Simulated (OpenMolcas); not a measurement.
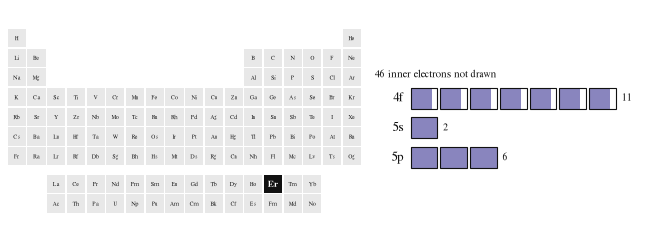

Figure 1. Left, the place of erbium in the periodic table; right, the outer shells of the leading configuration of the lowest level: a box for each of the 2l + 1 orbitals, shaded by the share of the shell that is filled, with the electron count at the right.

# Er³⁺: multiconfigurational calculation (part 1 of 2)

Er³⁺, among 6 point charges of −0.5 e at 2.73 Å, octahedron (Oh), whose field is part of the energies. Computed at this level: state-averaged CASSCF, active space 11 electrons in the shell 4f, basis ANO-RCC-VDZP, DKH2 scalar Hamiltonian, spin-orbit coupling by RASSI with atomic mean-field integrals (OpenMolcas).

## The input
```
&GATEWAY
Coord
1

Er 0.0 0.0 0.0
Basis=ANO-RCC-VDZP
Group=XYZ
NoMove
AngMom=0.0 0.0 0.0
AMFI
XField
3 Angstrom 0
2.730000 0.000000 0.000000 -0.500000
0.000000 2.730000 0.000000 -0.500000
0.000000 0.000000 2.730000 -0.500000
&SEWARD
&RASSCF
FileOrb=start.orb
Symmetry=2
Spin=4
nActEl=11 0 0
Inactive=15 12
Ras2=0 7
CIRoot=35 35 1
SDav=35
CIMx=300
Iter=120 100
PrWF=0.3
OrbListing=Nothing
MaxOrb=0
>>> COPY $Project.JobIph JOB001
&RASSCF
FileOrb=start.orb
Symmetry=2
Spin=2
nActEl=11 0 0
Inactive=15 12
Ras2=0 7
CIRoot=112 112 1
SDav=112
CIMx=300
Iter=120 100
PrWF=0.3
OrbListing=Nothing
MaxOrb=0
CIOnly
>>> COPY $Project.JobIph JOB002
&RASSI
NrOfJobIphs=2 30 73
1 2 3 4 5 6 7 8 9 10 11 12 13 14 15 16 17 18 19 20 21 22 23 24 25 26 27
28 29 30
1 2 3 4 5 6 7 8 9 10 11 12 13 14 15 16 17 18 19 20 21 22 23 24 25 26 27
28 29 30 31 32 33 34 35 36 37 38 39 40 41 42 43 44 45 46 47 48 49 50 51
52 53 54 55 56 57 58 59 60 61 62 63 64 65 66 67 68 69 70 71 72 73
IphNames
JOB001
JOB002
EJob
SpinOrbit
DIPRint=1.0
SOCoupling=1000.0
Subsets=2
Property=9
'ANGMOM' 1 'ANGMOM' 2 'ANGMOM' 3 'MLTPL  1' 1 'MLTPL  1' 2 'MLTPL  1' 3
'AMFI' 1 'AMFI' 2 'AMFI' 3
SOProperty=3
'ANGMOM' 1 'ANGMOM' 2 'ANGMOM' 3
```

The file start.orb holds starting orbitals from an earlier step. A driver script formed the levels outside the program, from RASSI's spin-orbit matrix and the active-space energies, averaged over the components of each term or state.

Launched with:
```bash
OMP_NUM_THREADS=1 MOLCAS_MEM=2252 MOLCAS_PROJECT=a pymolcas a.inp > a.log  # once for each step of the input, in one work folder
```

## Log (extracts)
```
--- SEWARD ---
Basis set label: ER.ANO-RCC...7S6P4D2F1G.

      Electronic valence basis set:
      ------------------
      Associated Effective Charge  68.000000 au
      Associated Actual Charge     68.000000 au
      Nuclear Model: Point charge

      Shell  nPrim  nBasis  Cartesian Spherical Contaminant
         s      25       7        X
         p      22       6        X
         d      15       4                 X
         f      11       2                 X
         g       4       1                 X
                  Relativistic Douglas-Kroll-Hess integrals:
                    - DKH order of Hamiltonian: 2
                    - DKH order of Properties : 0
                  Atomic mean-field integrals
--- RASSCF ---
Wave function specifications:
      -----------------------------

      Number of closed shell electrons          54
      Number of electrons in active shells      11
      Max number of holes in RAS1 space          0
      Max nr of electrons in RAS3 space          0
      Number of inactive orbitals               27
      Number of active orbitals                  7
      Number of secondary orbitals              34
      Spin quantum number                      1.5
      State symmetry                             2
Orbital specifications:
      -----------------------

      Symmetry species                           1   2
                                                ag  au
      Frozen orbitals                            0   0
      Inactive orbitals                         15  12
      Active orbitals                            0   7
      RAS1 orbitals                              0   0
      RAS2 orbitals                              0   7
      RAS3 orbitals                              0   0
      Secondary orbitals                        21  13
      Deleted orbitals                           0   0
      Number of basis functions                 36  32
      Number of CSFs                            35
      Number of root(s) required                35
      Iter CI   SX   CI       RASSCF       Energy    max ROT     max BLB   max BLB  Level Ln srch  Step   QN
          iter iter root      energy       change     param      element    value   shift minimum  type update
 Nr of preliminary CI iterations:   1
      Total energies have been shifted. Add               -13000.00 au
        1   1    7    0   -74.45637799    0.00E+00  -6.55E-02   16  29 2  3.66E-01*  0.00   0.00    SX    NO
        2   1    8    0   -74.48916077   -3.28E-02*  7.27E-02   14  27 2 -3.65E-01*  0.00   0.00    SX    NO
        3   1    7    0   -74.46881521    2.03E-02*  7.33E-02   16  29 2  4.08E-01*  0.00   0.00    SX    NO
        4   1    8    0   -74.47529402   -6.48E-03* -7.54E-02   14  27 2 -3.80E-01*  0.00   0.00    SX    NO
        5   1    7    0   -74.45473990    2.06E-02*  4.10E-02   14  27 2  4.30E-01*  0.00   0.49    SX   YES
        6   1    6    0   -74.60789309   -1.53E-01* -2.44E-03   14  27 2 -2.30E-02*  0.00   0.94    QN   YES
        7   1    5    0   -74.60843738   -5.44E-04* -5.29E-04   14  27 2  5.26E-03*  0.00   0.85    QN   YES
        8   1    4    0   -74.60845877   -2.14E-05* -3.01E-05   14  27 2  1.56E-04*  0.00   1.02    QN   YES
        9   1    4    0   -74.60845883   -5.84E-08*  3.59E-06   10  23 2  2.11E-05   0.00   1.10    QN   YES
       10   1    3    0   -74.60845883   -6.28E-10   1.37E-07   15  16 1 -7.53E-07   0.00   1.01    QN   YES
      Convergence after 10 iterations
       11   1    3    0   -74.60845883   -5.46E-12   1.37E-07   15  16 1 -7.51E-08   0.00   1.01    QN   YES
      Natural orbitals and occupation numbers for root  1
      sym 2:   1.793060   1.565617   1.503363   1.503363   1.565617   1.503363   1.565617
      Natural orbitals and occupation numbers for root  2
      sym 2:   1.432696   1.985384   1.574872   1.212666   1.707911   1.296418   1.790052
      Natural orbitals and occupation numbers for root  3
      sym 2:   1.566230   1.813331   1.197307   1.937638   1.647560   1.371156   1.466779
::    RASSCF root number  1 Total energy: -13074.69126655
::    RASSCF root number  2 Total energy: -13074.69124430
::    RASSCF root number  3 Total energy: -13074.69124430
::    RASSCF root number  4 Total energy: -13074.69124430
::    RASSCF root number  5 Total energy: -13074.69122681
::    RASSCF root number  6 Total energy: -13074.69122681
::    RASSCF root number  7 Total energy: -13074.69122681
::    RASSCF root number  8 Total energy: -13074.69108995
::    RASSCF root number  9 Total energy: -13074.69108941
::    RASSCF root number 10 Total energy: -13074.69108941
::    RASSCF root number 11 Total energy: -13074.69108941
::    RASSCF root number 12 Total energy: -13074.69108917
::    RASSCF root number 13 Total energy: -13074.69108917
::    RASSCF root number 14 Total energy: -13074.60861146
::    RASSCF root number 15 Total energy: -13074.60849250
::    RASSCF root number 16 Total energy: -13074.60849250
::    RASSCF root number 17 Total energy: -13074.60849250
::    RASSCF root number 18 Total energy: -13074.60845999
::    RASSCF root number 19 Total energy: -13074.60837436
::    RASSCF root number 20 Total energy: -13074.60837436
::    RASSCF root number 21 Total energy: -13074.60837436
::    RASSCF root number 22 Total energy: -13074.56140660
::    RASSCF root number 23 Total energy: -13074.56129250
::    RASSCF root number 24 Total energy: -13074.56129250
::    RASSCF root number 25 Total energy: -13074.56129250
::    RASSCF root number 26 Total energy: -13074.56121034
::    RASSCF root number 27 Total energy: -13074.56121034
::    RASSCF root number 28 Total energy: -13074.56101612
::    RASSCF root number 29 Total energy: -13074.56101612
::    RASSCF root number 30 Total energy: -13074.56101612
--- RASSCF ---
Wave function specifications:
      -----------------------------

      Number of closed shell electrons          54
      Number of electrons in active shells      11
      Max number of holes in RAS1 space          0
      Max nr of electrons in RAS3 space          0
      Number of inactive orbitals               27
      Number of active orbitals                  7
      Number of secondary orbitals              34
      Spin quantum number                      0.5
      State symmetry                             2
Orbital specifications:
      -----------------------

      Symmetry species                           1   2
                                                ag  au
      Frozen orbitals                            0   0
      Inactive orbitals                         15  12
      Active orbitals                            0   7
      RAS1 orbitals                              0   0
      RAS2 orbitals                              0   7
      RAS3 orbitals                              0   0
      Secondary orbitals                        21  13
      Deleted orbitals                           0   0
      Number of basis functions                 36  32
      Number of CSFs                           112
      Number of root(s) required               112
      Iter CI   SX   CI       RASSCF       Energy    max ROT     max BLB   max BLB  Level Ln srch  Step   QN
          iter iter root      energy       change     param      element    value   shift minimum  type update
 Nr of preliminary CI iterations:   1
        1   1    0    0-13074.48355347    0.00E+00   0.00E+00   16  29 2 -1.08E-02*  0.00   0.00    SX    NO
      Natural orbitals and occupation numbers for root  1
      sym 2:   1.524287   1.584457   1.592963   1.560356   1.598729   1.556099   1.583108
      Natural orbitals and occupation numbers for root  2
      sym 2:   1.527612   1.561352   1.603081   1.556721   1.573038   1.578410   1.599786
      Natural orbitals and occupation numbers for root  3
      sym 2:   1.595896   1.525008   1.556357   1.560500   1.582390   1.599688   1.580160
::    RASSCF root number  1 Total energy: -13074.60991634
::    RASSCF root number  2 Total energy: -13074.60991634
::    RASSCF root number  3 Total energy: -13074.60991634
::    RASSCF root number  4 Total energy: -13074.60990701
::    RASSCF root number  5 Total energy: -13074.60990701
::    RASSCF root number  6 Total energy: -13074.60990701
::    RASSCF root number  7 Total energy: -13074.60989305
::    RASSCF root number  8 Total energy: -13074.60989305
::    RASSCF root number  9 Total energy: -13074.60988930
::    RASSCF root number 10 Total energy: -13074.60988930
::    RASSCF root number 11 Total energy: -13074.60988930
::    RASSCF root number 12 Total energy: -13074.58297238
::    RASSCF root number 13 Total energy: -13074.58295373
::    RASSCF root number 14 Total energy: -13074.58295373
::    RASSCF root number 15 Total energy: -13074.58295373
::    RASSCF root number 16 Total energy: -13074.58294094
::    RASSCF root number 17 Total energy: -13074.58294094
::    RASSCF root number 18 Total energy: -13074.58289679
::    RASSCF root number 19 Total energy: -13074.58289679
::    RASSCF root number 20 Total energy: -13074.58289679
::    RASSCF root number 21 Total energy: -13074.56860354
::    RASSCF root number 22 Total energy: -13074.56860354
::    RASSCF root number 23 Total energy: -13074.56860354
::    RASSCF root number 24 Total energy: -13074.56856893
::    RASSCF root number 25 Total energy: -13074.56856893
::    RASSCF root number 26 Total energy: -13074.56854728
::    RASSCF root number 27 Total energy: -13074.56854728
::    RASSCF root number 28 Total energy: -13074.56854728
::    RASSCF root number 29 Total energy: -13074.56850816
::    RASSCF root number 30 Total energy: -13074.56839600
```

(Continued in part 2.) Outcome of the run: converged.

Cost: the OpenMolcas run behind this took 23 s on one thread of Arm Neoverse V2. The host was shared with other jobs, which can slow a run.
